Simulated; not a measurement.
# The crystal structure of KBr

KBr, cubic, space group Fm3̄m (No. 225); a = 6.701 Å. The picture shows the structure after relaxing cell and atoms with PBE.

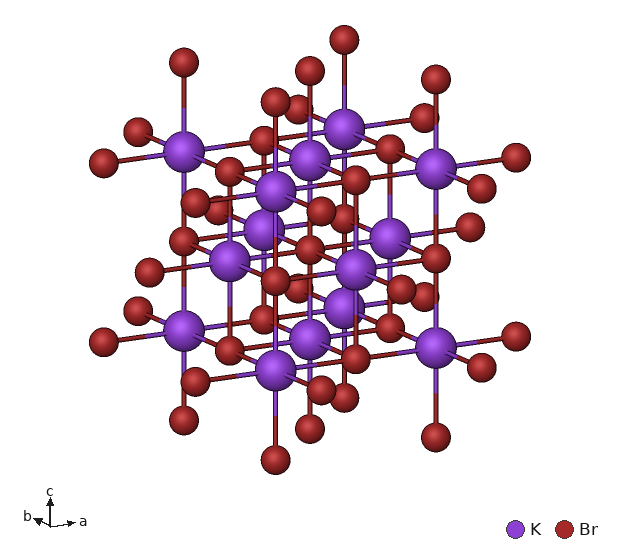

Atoms beyond the cell are drawn where they complete the neighbours of those inside.

**By how many Br atoms is K surrounded, and in which shape?** Six Br, at the corners of a regular octahedron, 3.35 Å away.

**And seen from Br: to which atoms is it bound?** To six K.

**Which formula do these two numbers give?** Each K has 6 bonds to Br and each Br has 6 to K, so there is 6/6 = 1 Br for each K: KBr.

Run time: 2.3 s on 2 threads of Arm Neoverse V1, shared host (cell relaxation, PBE, KBr, 2 atoms, k-mesh 7×7×7, cutoff 420 eV).
